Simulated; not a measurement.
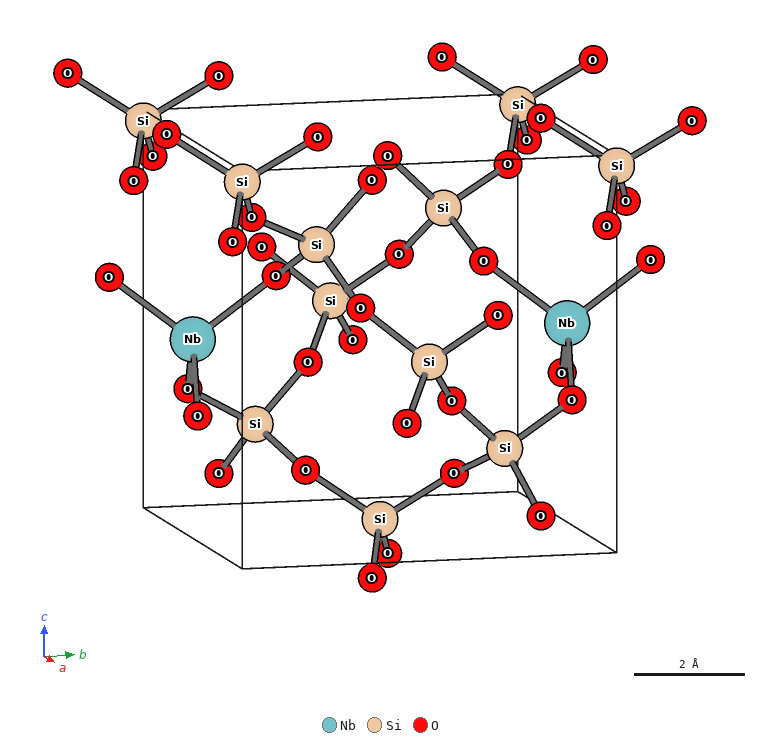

**Figure 1.** The input geometry (ball-and-stick view of the cell of the calculation, seen slightly off an axis; bonded neighbours outside the cell are drawn too). An atom can appear more than once, as a periodic image. Near neighbours in the periodic cell (some may lie outside the picture): Nb has 4 O at 1.91 Å; Si has 4 O at 1.61 to 1.63 Å; O has 1 Nb at 1.91 Å and 1 Si at 1.63 Å; O has 2 Si at 1.61 to 1.63 Å.

Single-point calculation of NbSi$_{7}$O$_{16}$

System: NbSi$_{7}$O$_{16}$ (defect cell, 24 atoms in the cell).
Method: DFT, PBEsol, plane waves, PAW, spin-polarised.

The structure derives from a Materials Project entry. Figures and captions count atoms from 1; the log counts them from 0 in places.

The input:
```yaml
crystal:
  lattice:
    - [-4.9817508079, -4.9817508079, 0.0]
    - [-4.9817508079, 4.9817508079, 0.0]
    - [0.0, 0.0, -7.3354258847]
  atoms:
    - { symbol: Nb, position: [0.5, 0.0, 0.5], spin: 0.2 }
    - { symbol: Si, position: [0.5, 0.5, 0.0272577114] }
    - { symbol: Si, position: [1.0, 0.5, 0.5] }
    - { symbol: Si, position: [1.0, 1.0, -0.0272577114] }
    - { symbol: Si, position: [0.2323359589, 0.2374796514, 0.2360580644] }
    - { symbol: Si, position: [0.2625203486, 0.7323359589, 0.7639419356] }
    - { symbol: Si, position: [0.7676640411, 0.7625203486, 0.2360580644] }
    - { symbol: Si, position: [0.7374796514, 0.2676640411, 0.7639419356] }
    - { symbol: O, position: [0.2884287011, 0.0426717784, 0.3417944921], spin: 0.2 }
    - { symbol: O, position: [0.31645031, 0.5690885149, 0.9107195652] }
    - { symbol: O, position: [0.8430369384, 0.601224761, 0.3738247071] }
    - { symbol: O, position: [0.8206555164, 0.0730339758, 0.8530079575] }
    - { symbol: O, position: [0.0690885149, 0.18354969, 0.0892804348] }
    - { symbol: O, position: [0.101224761, 0.6569630616, 0.6261752929] }
    - { symbol: O, position: [0.5730339758, 0.6793444836, 0.1469920425] }
    - { symbol: O, position: [0.5426717784, 0.2115712989, 0.6582055079], spin: 0.2 }
    - { symbol: O, position: [0.4269660242, 0.3206555164, 0.1469920425] }
    - { symbol: O, position: [0.4573282216, 0.7884287011, 0.6582055079], spin: 0.2 }
    - { symbol: O, position: [0.9309114851, 0.81645031, 0.0892804348] }
    - { symbol: O, position: [0.898775239, 0.3430369384, 0.6261752929] }
    - { symbol: O, position: [0.1569630616, 0.398775239, 0.3738247071] }
    - { symbol: O, position: [0.1793444836, 0.9269660242, 0.8530079575] }
    - { symbol: O, position: [0.7115712989, 0.9573282216, 0.3417944921], spin: 0.2 }
    - { symbol: O, position: [0.68354969, 0.4309114851, 0.9107195652] }
  host:
    lattice:
      - [-2.490875404, 2.490875404, 3.6677129423]
      - [2.490875404, -2.490875404, 3.6677129423]
      - [2.490875404, 2.490875404, -3.6677129423]
    atoms:
      - { symbol: Si, position: [0.0, 0.0, 0.0] }
      - { symbol: Si, position: [0.75, 0.25, 0.5] }
      - { symbol: O, position: [0.375, 0.2214284677, 0.3464284677] }
      - { symbol: O, position: [0.9714284677, 0.625, 0.8464284677] }
      - { symbol: O, position: [0.7785715323, 0.125, 0.1535715323] }
      - { symbol: O, position: [0.875, 0.0285715323, 0.6535715323] }
basis:
  xc_grid: 2
kpoints:
  mp_grid: { grid: [2, 2, 2], shift: [0.5, 0.5, 0.5] }
hamiltonian:
  xc: pbesol
scf:
  occupations: { method: gaussian, width: 0.02 }
  lower_state_search: "off"
output:
  forces: true
  eigenvalues: true
magnetization:
  spin_polarized: true
```

Hardware: 8 threads of Arm Neoverse V2, 24 GiB of memory available, shared host.

Command:
```bash
dft run input.yaml --threads 8 --pin off --max-ram 16384MiB --backend cpu --events-out ev --progress --plain --runs-dir out
```

What the program printed:
```
Engine: dft, aarch64-unknown-linux-gnu
Pseudopotentials: kind: paw
Pseudopotential: Nb, paw, valence charge 13, recommended cutoff 420 eV (normal), Nb.paw
Pseudopotential: Si, paw, valence charge 4, recommended cutoff 420 eV (normal), Si.paw
Pseudopotential: O, paw, valence charge 6, recommended cutoff 420 eV (normal), O.paw
Functional definition: PBEsol
  exchange = pbesol_x
  correlation = pbesol_c
Crystal: 24 atoms, lattice volume = 364.099 Å³
Basis set: ecut = 420 eV, 7109 PW (Γ), exchange–correlation on 96×96×100 points (8 copies of the dense FFT grid, shifted against one another)
Bands: 93, of which v1, the nominal top of the filled ones, is band 69 counted from 1 (68 counted from 0)
Symmetry: 4 space group operations
Space group: P-4 (ITA 81), of the structure as read, at distance tolerance 7.1e-5 Å
Magnetic group: BNS 81.33 (UNI 693), of the structure as read, at distance tolerance 7.1e-5 Å
k-points: 1 of 8 (time reversal used)
Non-local potential: Nb, projectors of the file, l = 0: 3, l = 1: 2, l = 2: 2, l = 3: 1
Non-local potential: Si, projectors of the file, l = 0: 2, l = 1: 2, l = 2: 2
Non-local potential: O, projectors of the file, l = 0: 2, l = 1: 2, l = 2: 1
PAW form: soft (Blöchl's): semilocal exchange-correlation on the pseudo side does not see the compensation charge
PAW frozen core: Nb, regenerated for the run's functional, and the local potential with it (the file was generated under x = pbe(κ = 0.804, μ = 0.2195149727645171), c = pbe(β = 0.06672455060314922))
PAW frozen core: Si, regenerated for the run's functional, and the local potential with it (the file was generated under x = pbe(κ = 0.804, μ = 0.2195149727645171), c = pbe(β = 0.06672455060314922))
PAW frozen core: O, regenerated for the run's functional, and the local potential with it (the file was generated under x = pbe(κ = 0.804, μ = 0.2195149727645171), c = pbe(β = 0.06672455060314922))
PAW one-centre angular grid: Nb, 590 points (default); XC on 64 Gauss nodes
PAW one-centre angular grid: Si, 110 points (default); XC on 64 Gauss nodes
PAW one-centre angular grid: O, 110 points (default); XC on 64 Gauss nodes
Initial density: superposition of atomic densities (chi_scale 0.1, normalization cell, long waves kept (reshape's long-wave potential 0.31 eV rms))
Starting moments: Σ|m| = 1 μB on 5 of 24 sites
Initial wavefunctions: pseudopotential atomic-orbital guess
Functional: x = pbesol(κ = 0.804, μ = 0.12345679012345678), c = pbesol(β = 0.046)
SCF iter   1: F=—  HF=-17854.791066 eV  |F-HF|=—  |Δ(HF+E_count)|=         —  Δρ=5.22e-2 (↑5.12e-2 ↓5.22e-2)  dr2=3.71e1  dr2_m=3.20e-1  M=1.000 μB ∫|m|=1.055 μB  β_m=0.30  ethr=3.10e-3  ⟨swp⟩=6.0  Hψ=809  notcnv=0  defer=12
preconditioner: auto → Resta (q_TF=auto, 2.318 Å⁻¹)  ε∞=2.9  [insulator: Δε(μ)=0.163 eV  Ē_g=16.157 eV  σ=0.020 eV  W_gap=1.00  n_scr=80 (ndim 8)  ℏωp=22.1 eV  f_vac=0.134  D(μ)=0.00/eV (n_scr^D=0)  ε∞_Penn≈2.9]
spin=Collinear: Resta preconditioning applied to the charge; magnetization (m = ρ↑ − ρ↓) channel mixes plain (no charge-response kernel on spin).
SCF iter   2: F=—  HF=-17846.202860 eV  |F-HF|=—  |Δ(HF+E_count)|=    8.59e0  Δρ=2.64e-2 (↑2.64e-2 ↓2.57e-2)  dr2=9.64e0  dr2_m=1.65e-1  M=1.000 μB ∫|m|=1.045 μB  β_m=0.30  ethr=3.10e-3  ⟨swp⟩=3.0  Hψ=354  notcnv=0  defer=38
SCF iter   3: F=—  HF=-17843.945197 eV  |F-HF|=—  |Δ(HF+E_count)|=    2.26e0  Δρ=1.51e-2 (↑1.51e-2 ↓1.37e-2)  dr2=1.48e0  dr2_m=8.91e-2  M=1.000 μB ∫|m|=1.066 μB  β_m=0.30  ethr=3.10e-3  ⟨swp⟩=3.0  Hψ=299  notcnv=0  defer=38
SCF iter   4: F=—  HF=-17843.805579 eV  |F-HF|=—  |Δ(HF+E_count)|=   1.40e-1  Δρ=6.22e-3 (↑6.22e-3 ↓5.63e-3)  dr2=2.00e-1  dr2_m=4.77e-2  M=1.000 μB ∫|m|=1.040 μB  β_m=0.30  ethr=1.08e-3  ⟨swp⟩=2.5  Hψ=227  notcnv=0  defer=38
SCF iter   5: F=—  HF=-17843.846918 eV  |F-HF|=—  |Δ(HF+E_count)|=   4.13e-2  Δρ=3.22e-3 (↑3.18e-3 ↓3.22e-3)  dr2=3.56e-2  dr2_m=2.71e-2  M=1.000 μB ∫|m|=1.042 μB  β_m=0.30  ethr=1.46e-4  ⟨swp⟩=3.0  Hψ=308  notcnv=0  defer=38
SCF iter   6: F=—  HF=-17843.875152 eV  |F-HF|=—  |Δ(HF+E_count)|=   2.82e-2  Δρ=2.29e-3 (↑2.29e-3 ↓2.25e-3)  dr2=6.19e-3  dr2_m=1.56e-2  M=1.000 μB ∫|m|=1.046 μB  β_m=0.30  ethr=2.60e-5  ⟨swp⟩=3.0  Hψ=306  notcnv=0  defer=38
SCF iter   7: F=—  HF=-17843.889902 eV  |F-HF|=—  |Δ(HF+E_count)|=   1.48e-2  Δρ=1.77e-3 (↑1.56e-3 ↓1.77e-3)  dr2=1.49e-3  dr2_m=8.91e-3  M=1.000 μB ∫|m|=1.049 μB  β_m=0.30  ethr=4.52e-6  ⟨swp⟩=2.0  Hψ=325  notcnv=0  defer=38
Mixer restart at iter 7: flushing history
spin-set hold released at iteration 7 (site moments contracting): the magnetisation degrees of freedom join the quasi-Newton model from the next iteration; the mixer history was flushed
SCF iter   8: F=—  HF=-17843.894647 eV  |F-HF|=—  |Δ(HF+E_count)|=   4.74e-3  Δρ=1.30e-3 (↑1.22e-3 ↓1.30e-3)  dr2=8.13e-4  dr2_m=5.13e-3  M=1.000 μB ∫|m|=1.053 μB  β_m=0.65  ethr=1.09e-6  ⟨swp⟩=2.0  Hψ=287  notcnv=0  defer=38
SCF iter   9: F=—  HF=-17843.901708 eV  |F-HF|=—  |Δ(HF+E_count)|=   7.06e-3  Δρ=2.77e-4 (↑7.24e-5 ↓2.77e-4)  dr2=4.03e-4  dr2_m=4.89e-5  M=1.000 μB ∫|m|=1.067 μB  β_m=0.59  ethr=5.93e-7  ⟨swp⟩=2.5  Hψ=297  notcnv=0  defer=38
SCF iter  10: F=—  HF=-17843.901722 eV  |F-HF|=—  |Δ(HF+E_count)|=   1.36e-5  Δρ=1.06e-4 (↑1.06e-4 ↓5.60e-5)  dr2=3.09e-5  dr2_m=1.83e-5  M=1.000 μB ∫|m|=1.068 μB  β_m=0.73  ethr=2.94e-7  ⟨swp⟩=2.0  Hψ=252  notcnv=0  defer=38
SCF iter  11: F=—  HF=-17843.901768 eV  |F-HF|=—  |Δ(HF+E_count)|=   4.65e-5  Δρ=3.01e-5 (↑3.01e-5 ↓2.94e-5)  dr2=6.52e-6  dr2_m=1.45e-6  M=1.000 μB ∫|m|=1.069 μB  β_m=0.75  ethr=2.26e-8  ⟨swp⟩=2.0  Hψ=301  notcnv=0  defer=38
SCF iter  12: F=—  HF=-17843.901779 eV  |F-HF|=—  |Δ(HF+E_count)|=   1.13e-5  Δρ=7.95e-6 (↑7.86e-6 ↓7.95e-6)  dr2=8.82e-7  dr2_m=1.15e-8  M=1.000 μB ∫|m|=1.069 μB  β_m=0.70  ethr=4.76e-9  ⟨swp⟩=2.0  Hψ=282  notcnv=0  defer=38
iter 13 did not close the SCF: its close was put off for a magnetic moment that had not settled (scf_convergence_deferred on its scf_iter line)
SCF iter  13: F=-17843.901781 eV  HF=-17843.901780 eV  |F-HF|=2.78e-7  |Δ(HF+E_count)|=   9.05e-7  Δρ=2.75e-6 (↑2.75e-6 ↓2.28e-6)  dr2=8.70e-8  dr2_m=9.59e-9  M=1.000 μB ∫|m|=1.069 μB  β_m=0.83  ethr=7.30e-11  ⟨swp⟩=13.5  Hψ=1177  notcnv=0
iter 14 did not close the SCF: its close was put off for a magnetic moment that had not settled (scf_convergence_deferred on its scf_iter line)
SCF iter  14: F=-17843.901781 eV  HF=-17843.901781 eV  |F-HF|=3.44e-8  |Δ(HF+E_count)|=   2.83e-7  Δρ=1.20e-6 (↑7.71e-7 ↓1.20e-6)  dr2=1.26e-8  dr2_m=1.57e-9  M=1.000 μB ∫|m|=1.069 μB  β_m=0.92  ethr=6.35e-11  ⟨swp⟩=3.0  Hψ=677  notcnv=0
SCF iter  15: F=-17843.901781 eV  HF=-17843.901781 eV  |F-HF|=1.31e-10  |Δ(HF+E_count)|=   4.11e-8  Δρ=3.13e-7 (↑3.13e-7 ↓3.07e-7)  dr2=9.12e-10  dr2_m=5.20e-11  M=1.000 μB ∫|m|=1.069 μB  ethr=9.20e-12  ⟨swp⟩=2.0  Hψ=575  notcnv=0
SCF 1 converged in 15 iterations: F = -17843.901781 eV  dr2 = 9.12e-10
  greatest PAW one-centre occupation: 0.998 electrons in one spin orbital (limit 2), on the Nb atom at site 0 (counted from 0), in its partial waves of l = 0
```

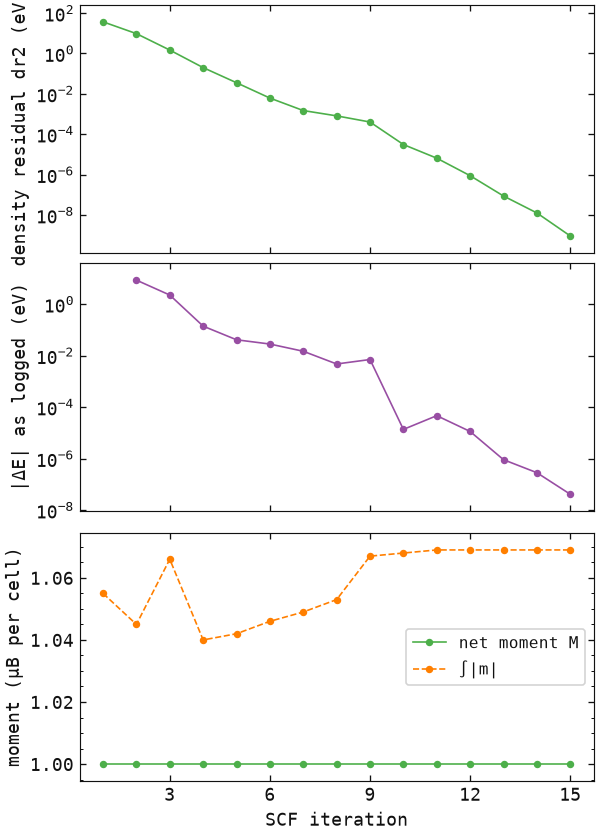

**Figure 2.** Convergence of the self-consistent field: density residual dr2, size of the energy change and magnetic moment against the SCF iteration. The residual falls at every step. The net moment stays at 1.0 μB per cell.

```
SCF converged after 15 iterations
Magnetization: 1.0000 μB (69.0000 up, 68.0000 down)
Absolute magnetization: 1.0732 μB (∫|ρ↑−ρ↓|, with the PAW one-centre terms)
Spin contamination: 0.0021 ħ² per cell (⟨S²⟩ above its minimum at these occupations)
Per-site moments (μB) at R_I (Å): [(0.4189578794480984, 0.7890473745150887), (0.00013648328318734598, 0.6693025593102673), (6.914800244492287e-5, 0.6636156917636736), (0.00013648328318735086, 0.6693025593102668), (0.002807340360715369, 0.6644432627397986), (0.002807340360715398, 0.6644432627397986), (0.0028073403607153467, 0.6644432627397985), (0.002807340360715452, 0.6644432627397984), (0.015919333772441816, 0.6704161925686448), (-0.000334615786484504, 0.6685010163981696), (2.9957158734874865e-5, 0.6636156917636736), (0.00012858111129859331, 0.6693025593102668), (-0.00033461578648444335, 0.6685010163981696), (2.9957158734865802e-5, 0.6636156917636736), (0.00012858111129859112, 0.6693025593102674), (0.015919333772441924, 0.6704161925686449), (0.00012858111129858963, 0.6693025593102673), (0.01591933377244193, 0.6704161925686446), (-0.000334615786484465, 0.6685010163981695), (2.9957158734819994e-5, 0.6636156917636739), (2.9957158734833608e-5, 0.6636156917636737), (0.00012858111129864422, 0.6693025593102672), (0.015919333772441913, 0.6704161925686444), (-0.0003346157864845243, 0.6685010163981693)]
Free energy (F): -17843.901781 eV
Harris-Foulkes:  -17843.901781 eV  (|F-HF|=1.31e-10)
Internal energy: -17843.901781 eV  (E = F + TS)
E sigma→0 (E₀):  -17843.901781 eV
Fermi energy:    6.036416 eV
--- Per-component energies (eV) ---
  E_band       = -934.207264
  E_kinetic    = 3551.787011
  E_local      = -10558.852062  (includes V_loc(G=0)·N_el)
  E_nonlocal   = 1066.014041
  E_hartree    = 3883.475908
  E_xc         = -1729.717404
  E_vxc        = -2044.641312  (∫ρ·V_xc dr)
  E_paw        = -8963.502298  (= ΣΔE_a)
  E_vpaw       = -715.506862  (= ΣTr[D̂ρ^β])
  E_aug_tail   = 0.041027  (compensation charges beyond the density's cutoff)
  E_ewald      = -5094.122245
  E_core_change = 0.974240  (= ΣΔE_core)
  E_smearing   = -0.000000  (= −TS)
  E_closure    = 0.000000  (closes the sum)
  Σ components = -17843.901781   (vs F -17843.901781, Δ=0.00e0)
--- Forces (eV/Å), atoms counted from 1 ---
  atom   1  Nb     0.00000000     0.00000000     0.00000000
  atom   2  Si     0.00000000     0.00000000     0.02621081
  atom   3  Si     0.00000000    -0.00000000     0.00000000
  atom   4  Si     0.00000000     0.00000000    -0.02621081
  atom   5  Si     0.00034805     0.00382909     0.00984128
  atom   6  Si     0.00382909    -0.00034805    -0.00984128
  atom   7  Si    -0.00034805    -0.00382909     0.00984128
  atom   8  Si    -0.00382909     0.00034805    -0.00984128
  atom   9  O      0.01263440     0.00914881     0.00301623
  atom  10  O     -0.00874239     0.00214232    -0.00197647
  atom  11  O      0.00185748     0.00562970     0.00123928
  atom  12  O      0.00721704    -0.00249279    -0.00358286
  atom  13  O     -0.00214232    -0.00874239     0.00197647
  atom  14  O     -0.00562970     0.00185748    -0.00123928
  atom  15  O      0.00249279     0.00721704     0.00358286
  atom  16  O     -0.00914881     0.01263440    -0.00301623
  atom  17  O     -0.00249279    -0.00721704     0.00358286
  atom  18  O      0.00914881    -0.01263440    -0.00301623
  atom  19  O      0.00214232     0.00874239     0.00197647
  atom  20  O      0.00562970    -0.00185748    -0.00123928
  atom  21  O     -0.00185748    -0.00562970     0.00123928
  atom  22  O     -0.00721704     0.00249279    -0.00358286
  atom  23  O     -0.01263440    -0.00914881     0.00301623
  atom  24  O      0.00874239    -0.00214232    -0.00197647
  max |Σ_I F_I| component: 2.82e-17 eV/Å
--- Band table (eV) ---
  k-point 0 ↑: bands = ["-51.5052", "-28.0680", "-27.8135", "-27.8135", "-17.6388", "-17.3114", "-17.2929", "-16.9145", "-16.5541", "-16.5220", "-16.1123", "-15.9145", "-15.8705", "-15.8240", "-15.7876", "-15.7812", "-15.3169", "-15.0733", "-15.0550", "-14.9961", "-7.3088", "-6.5853", "-6.5005", "-5.6977", "-5.1536", "-5.0066", "-4.3349", "-4.1112", "-3.8815", "-3.8408", "-3.7667", "-3.6338", "-2.9408", "-2.8714", "-2.7833", "-2.5923", "-1.6204", "-1.5473", "-1.4701", "-1.3769", "-1.3170", "-1.2251", "-1.1395", "-0.9955", "-0.9108", "-0.8544", "-0.7886", "-0.7085", "-0.5569", "-0.4858", "-0.3732", "-0.2872", "-0.2310", "-0.1196", "-0.0591", "0.0578", "0.2584", "0.3207", "0.4343", "0.5092", "0.6343", "0.6616", "0.7098", "0.8209", "0.9114", "0.9959", "1.0585", "1.1440", "5.8204", "6.2524", "7.4497", "7.5850", "7.6670", "7.8852", "9.3191", "9.5155", "9.6010", "10.2732", "10.5156", "10.6521", "10.7392", "10.8322", "11.0455", "11.0742", "11.2797", "11.3328", "11.4858", "11.6222", "11.8034", "12.0474", "12.1925", "12.2608", "12.3735"]
  k-point 0 ↓: bands = ["-50.9936", "-27.8609", "-27.0837", "-27.0837", "-17.6366", "-17.3091", "-17.2909", "-16.9089", "-16.5506", "-16.5188", "-16.1097", "-15.9146", "-15.8704", "-15.8236", "-15.7871", "-15.7808", "-15.2830", "-15.0237", "-15.0041", "-14.9603", "-7.3047", "-6.5803", "-6.4959", "-5.6899", "-5.1483", "-4.9991", "-4.3297", "-4.1065", "-3.8773", "-3.8382", "-3.7630", "-3.6276", "-2.8850", "-2.8096", "-2.7024", "-2.5396", "-1.5866", "-1.5138", "-1.4507", "-1.3535", "-1.2839", "-1.1919", "-1.1201", "-0.9568", "-0.8959", "-0.8355", "-0.7657", "-0.6911", "-0.5328", "-0.4561", "-0.3598", "-0.2580", "-0.2119", "-0.0816", "-0.0292", "0.0761", "0.3030", "0.3498", "0.4558", "0.5383", "0.6527", "0.6732", "0.7290", "0.8417", "0.9240", "1.0050", "1.0651", "1.1493", "6.6366", "7.0573", "7.6818", "7.7604", "7.9628", "8.0479", "9.3727", "9.5331", "9.6271", "10.2876", "10.5364", "10.6796", "10.7518", "10.8451", "11.0586", "11.0930", "11.2905", "11.3517", "11.5152", "11.6366", "11.8191", "12.0753", "12.2105", "12.2811", "12.3911"]
```

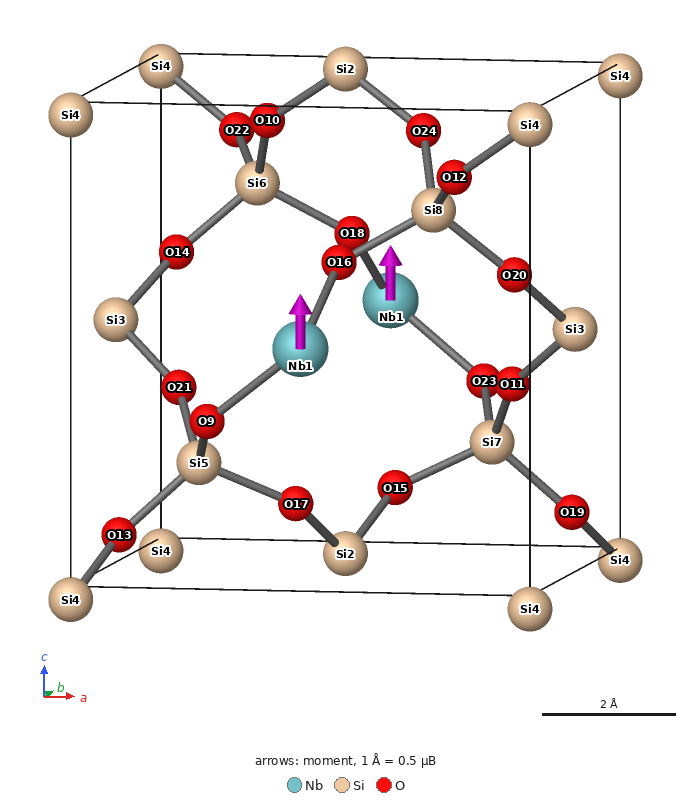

**Figure 3.** Magnetic moments of the sites as pink arrows (ball-and-stick view of the cell of the calculation, seen slightly off an axis; atoms are numbered from 1 in the order of the input); small moments hardly show. The run is collinear, so the axis drawn is arbitrary. Site moments: Nb1 (0.42 μB). They are counted near the atoms and needn't add up to the moment of the cell.

Results in brief:

```json
{"quantity": "outcome", "value": "converged"}
{"quantity": "electrons treated", "value": "137"}
{"quantity": "free energy", "value": "−17843.9018 eV"}
{"quantity": "Fermi energy", "value": "6.036 eV"}
{"quantity": "gap on the k-point mesh", "value": "0.43 eV"}
{"quantity": "net moment of the cell", "value": "1.00 μB"}
{"quantity": "integrated absolute moment", "value": "1.07 μB"}
{"quantity": "largest force (length of the vector)", "value": "0.026 eV/Å"}
{"quantity": "wall time", "value": "2.4 s (CPU time 16 s)"}
{"quantity": "peak memory", "value": "0.69 GiB"}
```

Notes:

Settings chosen away from the usual ones: basis.ecutwfc removed.
